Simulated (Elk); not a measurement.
# LiCl (Fm-3m): optical spectra by all-electron TDDFT kernels and BSE

Can a cheap TDDFT kernel stand in for the Bethe-Salpeter equation in LiCl (Fm-3m)?

Program: Elk 11.2.3 (patched build). Level of theory: PBE with a scissors shift, linear response and BSE, all-electron APW+lo. Results are calculated unless marked as measured.

The database entry behind the starting cell differs from later determinations by our own check (0.1 to 0.3 % short, probably kX units), so it need not match the best structure at ambient conditions.

## 1. The structure

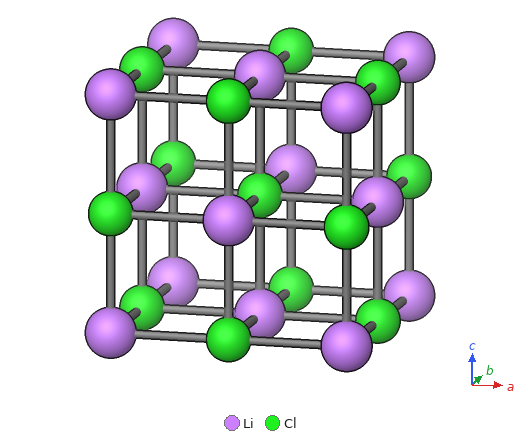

The cell as given, slightly off an axis (lithium purple, chlorine green). This picture shows the conventional cell, with its axes. Some periodic images of atoms are drawn too.

The cell and positions come from the Crystallography Open Database and are kept as given unless a step says otherwise.

## 2. Ground state

File elk.in:

```
tasks
  0

xctype
  20

rgkmax
  8.5

gmaxvr
  18.0

lmaxapw
  10

lmaxo
  8

nxlo
  2

lorbcnd
  .true.

autolinengy
  .true.

tshift
  .false.

ngridk
  8 8 8

swidth
  0.0005

maxscl
  80

sppath
  './'

avec
  0.0000000000 4.8467128727 4.8467128727
  4.8467128727 0.0000000000 4.8467128727
  4.8467128727 4.8467128727 -0.0000000000

atoms
  2
  'Li.in'
  1
  0.0000000000 0.0000000000 0.0000000000
  'Cl.in'
  1
  0.5000000000 0.5000000000 0.5000000000
```

Launch:

```console
> OMP_NUM_THREADS=4 elk > log
```

Numbers of over 12 decimals in the logs are rounded to 6 here.

The program printed:

```text
┌─────────────────────────┐
│ Elk code version 11.2.3 │
└─────────────────────────┘

All units are atomic (Hartree, Bohr, etc.)

┌─────────────────────────────────────────────────┐
│ Ground-state run starting from atomic densities │
└─────────────────────────────────────────────────┘

Lattice vectors :
   0.000000000       4.846712873       4.846712873
   4.846712873       0.000000000       4.846712873
   4.846712873       4.846712873      -0.000000000

Reciprocal lattice vectors :
 -0.6481903789      0.6481903789      0.6481903789
  0.6481903789     -0.6481903789      0.6481903789
  0.6481903789      0.6481903789     -0.6481903789

Unit cell volume      :    227.7046356
Brillouin zone volume :    1.089350740

Muffin-tin inner radius fraction :   0.1000000000E-01

Nuclei treated as point charges

Species : 1 (Li)
 parameters loaded from : Li.in
 name : lithium
 nuclear charge    :   -3.000000000
 electronic charge :    3.000000000
 atomic mass :    12652.66898
 muffin-tin radius :    1.800000000
 number of radial points in muffin-tin :    593
 inner part over the whole radius :   0.9806707936E-02
 number on inner part of muffin-tin    :    401
 approximate nuclear radius :   0.4000070961E-04
 number of mesh points to nuclear radius :    148
 atomic positions (lattice), magnetic fields (Cartesian) :
  1 :   0.00000000  0.00000000  0.00000000    0.00000000  0.00000000  0.00000000

Species : 2 (Cl)
 parameters loaded from : Cl.in
 name : chlorine
 nuclear charge    :   -17.00000000
 electronic charge :    17.00000000
 atomic mass :    64626.86550
 muffin-tin radius :    2.200000000
 number of radial points in muffin-tin :    793
 inner part over the whole radius :   0.9992010025E-02
 number on inner part of muffin-tin    :    555
 approximate nuclear radius :   0.6305718926E-04
 number of mesh points to nuclear radius :    253
 atomic positions (lattice), magnetic fields (Cartesian) :
  1 :   0.50000000  0.50000000  0.50000000    0.00000000  0.00000000  0.00000000

Total number of atoms per unit cell :    2
Total muffin-tin volume :    69.03126257
 ratio of muffin-tin to unit cell volume :   0.3031614283

Spin treatment :
 spin-unpolarised

Number of Bravais lattice symmetries :   48
Number of crystal symmetries         :   48
Crystal has inversion symmetry
Real symmetric eigensolver will be used

k-point grid :      8     8     8
k-point offset :    0.000000000       0.000000000       0.000000000
k-point set is reduced with full crystal symmetry group
Total number of k-points :       29

Muffin-tin radius times maximum |G+k| :    8.500000000
 using average radius
Maximum |G+k| for APW functions       :    4.250000000
Maximum (1/2)|G+k|²                   :    9.031250000
Maximum |G| for potential and density :    18.00000000
Constant for pseudocharge density :   10
 order of it for each species :   17  17
[...]
└─────────────────┘

Energies :
 Fermi                       :    -0.84681413636818E-01
 sum of occupied eigenvalues :     -266.20012077424
 electron kinetic            :      471.67591563749
 core electron kinetic       :      444.91374993761
 Coulomb                     :     -910.94276632819
 Coulomb potential           :     -696.50120929588
 nuclear-nuclear             :     -76.208437093314
 electron-nuclear            :     -974.23029554235
 Hartree                     :      139.49596630747
 Madelung                    :     -562.69216168025
 xc potential                :     -41.374827115855
 exchange                    :     -29.407562941268
 correlation                 :    -0.746896
 electron entropic           :    -0.10710936111929E-11
 total energy                :     -469.42130961664

Difference between fixed linearisation and Fermi energies (dlefe) :  -0.5622210003E-01

Density of states at Fermi energy :   0.2000017048E-06
 (states/Hartree/unit cell)

Estimated indirect band gap :   0.2369127638
 from k-point 1 to k-point 1
Estimated direct band gap   :   0.2369127638
 at k-point 1

Charges :
 core                        :    10.00000000
 valence                     :    10.00000000
 interstitial                :    2.162298863
 muffin-tins (core leakage)
  species : 1 (Li)
   atom 1                    :    2.092680508     (   0.000000000    )
  species : 2 (Cl)
   atom 1                    :    15.74502063     (  0.1494319913E-04)
 total in muffin-tins        :    17.83770114
 total calculated charge     :    19.99998358
 total charge                :    20.00000000
 error                       :   0.1642230975E-04

[... loops left out ...]

┌──────────────────┐
│ Loop number : 15 │
└──────────────────┘

Energies :
 Fermi                       :     0.27575142322733E-01
 sum of occupied eigenvalues :     -263.77943190776
 electron kinetic            :      471.46467252198
 core electron kinetic       :      444.71337473766
 Coulomb                     :     -910.49960468129
 Coulomb potential           :     -696.31935724125
 nuclear-nuclear             :     -76.208437093314
 electron-nuclear            :     -973.42004874479
 Hartree                     :      139.12888115681
 Madelung                    :     -562.33992606067
 xc potential                :     -38.924747188488
 exchange                    :     -29.375396610448
 correlation                 :    -0.746905
 electron entropic           :    -0.10717841196827E-11
 total energy                :     -469.15723376904

Difference between fixed linearisation and Fermi energies (dlefe) :  -0.5722120194E-01

Density of states at Fermi energy :   0.2000014075E-06
 (states/Hartree/unit cell)

Estimated indirect band gap :   0.2325575799
 from k-point 1 to k-point 1
Estimated direct band gap   :   0.2325575799
 at k-point 1

Charges :
 core                        :    10.00000000
 valence                     :    10.00000000
 interstitial                :    2.182613484
 muffin-tins (core leakage)
  species : 1 (Li)
   atom 1                    :    2.099323346     (   0.000000000    )
  species : 2 (Cl)
   atom 1                    :    15.71806317     (  0.1523894708E-04)
 total in muffin-tins        :    17.81738652
 total calculated charge     :    19.99998348
 total charge                :    20.00000000
 error                       :   0.1652202845E-04

┌──────────────────────────────┐
│ Self-consistent loop stopped │
└──────────────────────────────┘

Wrote STATE.OUT
```

Wall time 11 s (4 threads of Arm Neoverse V1, shared host); peak memory 0.14 GiB.

Gap 6.33 eV, least direct gap 6.33 eV on this mesh.

## 3. TB09 potential

Edit elk.in of step 2 so:

```diff
@@ -4,3 +4,3 @@
 xctype
-  20
+  100 208 12
 
@@ -18,9 +18,3 @@
 
-nxlo
-  2
-
 lorbcnd
-  .true.
-
-autolinengy
   .true.
@@ -37,3 +31,15 @@
 maxscl
-  80
+  200
+
+mixtype
+  1
+
+epspot
+  1.e-5
+
+epsengy
+  1.0
+
+beta0
+  0.05
```

Launch:

```console
> OMP_NUM_THREADS=4 elk > log
```

The program printed:

```text
┌─────────────────────────┐
│ Elk code version 11.2.3 │
└─────────────────────────┘

All units are atomic (Hartree, Bohr, etc.)

┌─────────────────────────────────────────────────┐
│ Ground-state run starting from atomic densities │
└─────────────────────────────────────────────────┘

Lattice vectors :
   0.000000000       4.846712873       4.846712873
   4.846712873       0.000000000       4.846712873
   4.846712873       4.846712873      -0.000000000

Reciprocal lattice vectors :
 -0.6481903789      0.6481903789      0.6481903789
[...]
valence                     :    10.00000000
 interstitial                :    2.038533272
 muffin-tins (core leakage)
  species : 1 (Li)
   atom 1                    :    2.065277050     (   0.000000000    )
  species : 2 (Cl)
   atom 1                    :    15.89618968     (  0.1430991552E-04)
 total in muffin-tins        :    17.96146673
 total calculated charge     :    19.99998363
 total charge                :    20.00000000
 error                       :   0.1636910652E-04

Tran-Blaha '09 constant c :    1.339873720

┌──────────────────────────────┐
│ Self-consistent loop stopped │
└──────────────────────────────┘

Wrote STATE.OUT
[key lines of the parts left out:]
total energy                :     -438.78565408300
```

Run time: 47 s. Hardware: 4 threads; peak memory 0.14 GiB; 2.4 min of CPU time.

Gap 8.56 eV, least direct gap 8.56 eV on this mesh. The shift taken is 2.229 eV.

## 4. Shifted mesh for spectra

Spectra converge faster on a mesh shifted off the symmetry points, so the states are solved again there.

Edit elk.in of step 3 so:

```diff
@@ -4,3 +4,3 @@
 xctype
-  100 208 12
+  20
 
@@ -18,3 +18,9 @@
 
+nxlo
+  2
+
 lorbcnd
+  .true.
+
+autolinengy
   .true.
@@ -25,3 +31,3 @@
 ngridk
-  8 8 8
+  4 4 4
 
@@ -31,15 +37,9 @@
 maxscl
-  200
+  80
 
-mixtype
-  1
+vkloff
+  0.05 0.15 0.25
 
-epspot
-  1.e-5
-
-epsengy
-  1.0
-
-beta0
-  0.05
+nempty
+  10
```

Launch:

```console
> OMP_NUM_THREADS=4 elk > log
```

The program printed:

```text
┌─────────────────────────┐
│ Elk code version 11.2.3 │
└─────────────────────────┘

All units are atomic (Hartree, Bohr, etc.)

┌─────────────────────────────────────────────────┐
│ Ground-state run starting from atomic densities │
└─────────────────────────────────────────────────┘

Lattice vectors :
   0.000000000       4.846712873       4.846712873
   4.846712873       0.000000000       4.846712873
   4.846712873       4.846712873      -0.000000000

Reciprocal lattice vectors :
 -0.6481903789      0.6481903789      0.6481903789
[...]
Charges :
 core                        :    10.00000000
 valence                     :    10.00000000
 interstitial                :    2.181827865
 muffin-tins (core leakage)
  species : 1 (Li)
   atom 1                    :    2.099214540     (   0.000000000    )
  species : 2 (Cl)
   atom 1                    :    15.71895760     (  0.1524119286E-04)
 total in muffin-tins        :    17.81817214
 total calculated charge     :    19.99998327
 total charge                :    20.00000000
 error                       :   0.1672936480E-04

┌──────────────────────────────┐
│ Self-consistent loop stopped │
└──────────────────────────────┘

Wrote STATE.OUT
[key lines of the parts left out:]
total energy                :     -469.15709480809
```

Wall time 21 s (4 threads); peak memory 0.15 GiB; 73 s of CPU time.

Gap 6.45 eV, least direct gap 6.45 eV on this mesh.

## 5. Independent particles

The simplest spectrum: a sum over transitions, no local fields.

Edit elk.in of step 4 so:

```diff
@@ -1,3 +1,4 @@
 tasks
-  0
+  120
+  121
 
@@ -33,8 +34,2 @@
 
-swidth
-  0.0005
-
-maxscl
-  80
-
 vkloff
@@ -44,2 +39,20 @@
   10
+
+swidth
+  0.00551
+
+scissor
+  0.08190
+
+gmaxrf
+  2.5
+
+wplot
+  351 100 0
+  0.0 0.6452
+
+optcomp
+  1 1
+  2 2
+  3 3
```

Launch:

```console
> OMP_NUM_THREADS=4 elk > log
```

The program printed:

```text
┌─────────────────────────────────┐
│ Elk code version 11.2.3 started │
└─────────────────────────────────┘

Info(readinput): the functional depends on the density's gradient
 muffin-tin radial points multiplied by    2.00000
 (not where nrmtscf is given)

┌────────────────────┐
│ Current task : 120 │
└────────────────────┘

Info(genpmat): 1 of 64 k-points
Info(genpmat): 2 of 64 k-points
[... further progress lines ...]

Info(writepmat):
 momentum matrix elements written to file PMAT.OUT

┌────────────────────┐
│ Current task : 121 │
└────────────────────┘
Info(dielectric): 1 of 64 k-points
Info(dielectric): 4 of 64 k-points
[... further progress lines ...]

Info(dielectric):
 dielectric tensor written to EPSILON_ij.OUT
 optical conductivity written to SIGMA_ij.OUT
 for components
  i = 1, j = 1
  i = 2, j = 2
  i = 3, j = 3

┌──────────────────┐
│ Elk code stopped │
└──────────────────┘
```

The job ended after 1.1 s (4 threads; peak memory 0.1 GiB).

ε(0) = 2.86, tallest peak 8.60 at 11.15 eV.

## 6. RPA with local fields

Local fields come in through the Hartree kernel.

Edit elk.in of step 5 so:

```diff
@@ -1,4 +1,3 @@
 tasks
-  120
-  121
+  320
 
@@ -47,3 +46,3 @@
 gmaxrf
-  2.5
+  1.5
 
@@ -57,2 +56,5 @@
   3 3
+
+fxctype
+  1
```

Launch:

```console
> OMP_NUM_THREADS=4 elk > log
```

The program printed:

```text
┌─────────────────────────────────┐
│ Elk code version 11.2.3 started │
└─────────────────────────────────┘

Info(readinput): the functional depends on the density's gradient
 muffin-tin radial points multiplied by    2.00000
 (not where nrmtscf is given)

┌────────────────────┐
│ Current task : 320 │
└────────────────────┘
Info(tddftlr): 1 of 64 k-points
Info(tddftlr): 2 of 64 k-points
[... further progress lines ...]

Info(tddftlr):
 Dielectric tensor written to EPSILON_TDDFT_ij.OUT
 Inverse written to EPSINV_TDDFT_ij.OUT
 Macroscopic part written to EPSM_TDDFT_ij.OUT
 for components
  i = 1, j = 1
  i = 2, j = 2
  i = 3, j = 3

 Faraday angle parameters Δδ and Δβ written to FARADAY.OUT
 MOKE Kerr angle written to KERR_TDDFT.OUT
 Magnetic linear dichroism (MLD) spectrum written to MLD.OUT

 Note that the q-vector is zero and therefore the head of the
 tensor is a 3 × 3 matrix and the wings are 3 × ngrf matrices

┌──────────────────┐
│ Elk code stopped │
└──────────────────┘
```

The job ended after 2 s (4 threads; peak memory 0.11 GiB; 7 s of CPU time).

ε(0) = 2.50, tallest peak 5.92 at 11.20 eV.

## 7. Bootstrap kernel

The bootstrap kernel is long-ranged and tied to the screening, and can bind an exciton.

Edit elk.in of step 6 so:

```diff
@@ -58,3 +58,3 @@
 fxctype
-  1
+  210
```

Launch:

```console
> OMP_NUM_THREADS=4 elk > log
```

The program printed:

```text
┌─────────────────────────────────┐
│ Elk code version 11.2.3 started │
└─────────────────────────────────┘

Info(readinput): the functional depends on the density's gradient
 muffin-tin radial points multiplied by    2.00000
 (not where nrmtscf is given)

┌────────────────────┐
│ Current task : 320 │
└────────────────────┘
Info(tddftlr): 1 of 64 k-points
Info(tddftlr): 2 of 64 k-points
[... further progress lines ...]
Info(tddftlr): done 10 bootstrap iterations
 head of matrix v⁻¹⸍² f_xc v⁻¹⸍² :   0.2559777709
  multiplied by -4π gives α :   -3.216711538

Info(tddftlr):
 Dielectric tensor written to EPSILON_TDDFT_ij.OUT
 Inverse written to EPSINV_TDDFT_ij.OUT
 Macroscopic part written to EPSM_TDDFT_ij.OUT
 for components
  i = 1, j = 1
  i = 2, j = 2
  i = 3, j = 3

 Faraday angle parameters Δδ and Δβ written to FARADAY.OUT
 MOKE Kerr angle written to KERR_TDDFT.OUT
 Magnetic linear dichroism (MLD) spectrum written to MLD.OUT

 Note that the q-vector is zero and therefore the head of the
 tensor is a 3 × 3 matrix and the wings are 3 × ngrf matrices

┌──────────────────┐
│ Elk code stopped │
└──────────────────┘
```

The job ended after 2.1 s (4 threads; peak memory 0.11 GiB).

ε(0) = 2.93, tallest peak 13.8 at 9.15 eV.

## 8. Adiabatic LDA kernel

A local kernel lacks the 1/q² term that binds excitons in a solid.

Edit elk.in of step 7 so:

```diff
@@ -58,3 +58,3 @@
 fxctype
-  210
+  3
```

Launch:

```console
> OMP_NUM_THREADS=4 elk > log
```

The program printed:

```text
┌─────────────────────────────────┐
│ Elk code version 11.2.3 started │
└─────────────────────────────────┘

Info(readinput): the functional depends on the density's gradient
 muffin-tin radial points multiplied by    2.00000
 (not where nrmtscf is given)

┌────────────────────┐
│ Current task : 320 │
└────────────────────┘
Info(tddftlr): 1 of 64 k-points
Info(tddftlr): 2 of 64 k-points
[... further progress lines ...]

Info(tddftlr):
 Dielectric tensor written to EPSILON_TDDFT_ij.OUT
 Inverse written to EPSINV_TDDFT_ij.OUT
 Macroscopic part written to EPSM_TDDFT_ij.OUT
 for components
  i = 1, j = 1
  i = 2, j = 2
  i = 3, j = 3

 Faraday angle parameters Δδ and Δβ written to FARADAY.OUT
 MOKE Kerr angle written to KERR_TDDFT.OUT
 Magnetic linear dichroism (MLD) spectrum written to MLD.OUT

 Note that the q-vector is zero and therefore the head of the
 tensor is a 3 × 3 matrix and the wings are 3 × ngrf matrices

┌──────────────────┐
│ Elk code stopped │
└──────────────────┘
```

Wall time 3 s (4 threads); peak memory 0.11 GiB.

ε(0) = 2.60, tallest peak 6.48 at 11.20 eV.

## 9. Inverse dielectric matrix

The static inverse dielectric matrix screens the electron-hole attraction in the next steps.

Edit elk.in of step 8 so:

```diff
@@ -1,3 +1,3 @@
 tasks
-  320
+  180
 
@@ -46,3 +46,3 @@
 gmaxrf
-  1.5
+  2.5
 
@@ -56,5 +56,2 @@
   3 3
-
-fxctype
-  3
```

Launch:

```console
> OMP_NUM_THREADS=4 elk > log
```

The program printed:

```text
┌─────────────────────────────────┐
│ Elk code version 11.2.3 started │
└─────────────────────────────────┘

Info(readinput): the functional depends on the density's gradient
 muffin-tin radial points multiplied by    2.00000
 (not where nrmtscf is given)

┌────────────────────┐
│ Current task : 180 │
└────────────────────┘

Info(epsinv): 1 of 8 q-points
Info(epsinv): 2 of 8 q-points
[... further progress lines ...]

Info(writeepsinv):
 inverse RPA dielectric function, ϵ⁻¹(G,G',q,w), written to EPSINV.OUT

┌──────────────────┐
│ Elk code stopped │
└──────────────────┘
```

It took 18 s on 4 threads; peak memory 0.11 GiB; 70 s of CPU time.

## 10. BSE

Light makes an electron and a hole together. The Bethe-Salpeter equation adds their screened attraction and their exchange, in a window of bands around the gap.

Edit elk.in of step 9 so:

```diff
@@ -1,3 +1,5 @@
 tasks
-  180
+  185
+  186
+  187
 
@@ -57,2 +59,8 @@
 
+nvbse
+  3
+
+ncbse
+  3
+
 sppath
```

Launch:

```console
> OMP_NUM_THREADS=4 elk > log
```

The program printed:

```text
┌─────────────────────────────────┐
│ Elk code version 11.2.3 started │
└─────────────────────────────────┘

Info(readinput): the functional depends on the density's gradient
 muffin-tin radial points multiplied by    2.00000
 (not where nrmtscf is given)

┌────────────────────┐
│ Current task : 185 │
└────────────────────┘

Info(writehmlbse): setting up BSE Hamiltonian matrix
Info(hmlxbse): 1 of 64 k-points
Info(hmlxbse): 2 of 64 k-points
[... further progress lines ...]

Info(writehmlbse): BSE Hamiltonian matrix written to HMLBSE.OUT

┌────────────────────┐
│ Current task : 186 │
└────────────────────┘
Info(writeevbse): diagonalising the BSE Hamiltonian matrix

Info(writeevbse):
 BSE eigenvectors and eigenvalues written to EVBSE.OUT
 BSE eigenvalues written to EIGVAL_BSE.OUT

┌────────────────────┐
│ Current task : 187 │
└────────────────────┘

Info(dielectric_bse):
 dielectric tensor written to EPSILON_BSE_ij.OUT
 for components
  i = 1, j = 1
  i = 2, j = 2
  i = 3, j = 3

┌──────────────────┐
│ Elk code stopped │
└──────────────────┘
```

Wall time 27 s (4 threads); peak memory 0.12 GiB; 1.9 min of CPU time.

ε(0) = 2.90, tallest peak 14.2 at 7.35 eV; lowest state 7.306 eV.

The ε₂, BSE has structure finer than the step of the table below, so its rows give means over 1 eV, whole bins alone (the curve runs from 0 to 17.5 eV). Peaks (eV: height): 7.4: 14.2, 8.0: 8.63, 9.3: 5.96.

Broadening 0.15 eV; scissors 2.23 eV from TB09; shifted mesh; transition window only; mean of xx, yy and zz. Limits: finite bands, cutoff and mesh; coarse k mesh; exciton not shown settled in the k mesh. ε₂, BSE against photon energy; means over each step:

| photon energy (eV) | ε₂, BSE |
| --- | --- |
| 1 | 0.00774 |
| 2 | 0.0170 |
| 3 | 0.0302 |
| 4 | 0.0531 |
| 5 | 0.104 |
| 6 | 0.296 |
| 7 | 5.10 |
| 8 | 4.87 |
| 9 | 3.00 |
| 10 | 3.99 |
| 11 | 4.12 |
| 12 | 3.01 |
| 13 | 1.92 |
| 14 | 0.356 |
| 15 | 0.0918 |
| 16 | 0.0456 |
| 17 | 0.0296 |

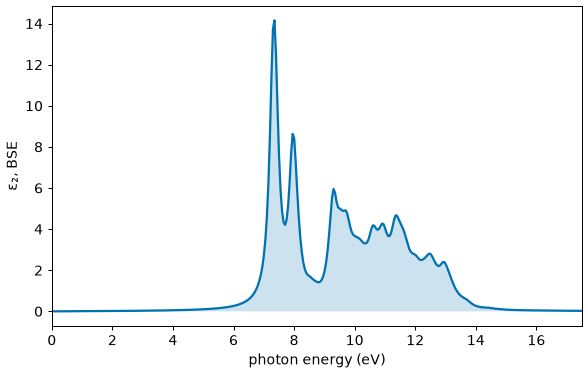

ε₂, BSE, plotted against photon energy.

(Continued in part 2 of 2.)

[Paths, hosts, dates, memory and timing lines, banners, echoed tables and standing remarks are left out of the program output.]

[Logs are printed without paths, hosts, clocks, repeated set-up lines and the standing remarks that a program may print on its own settings, such as how far it seeks lower states.]

[Runs of the session that timed out or met a known fault of the program may be left out.]

[Hosts, paths, dates, database ids (printed as entryN), source tags and the programs' standing remarks are cut or masked in the printed files.]
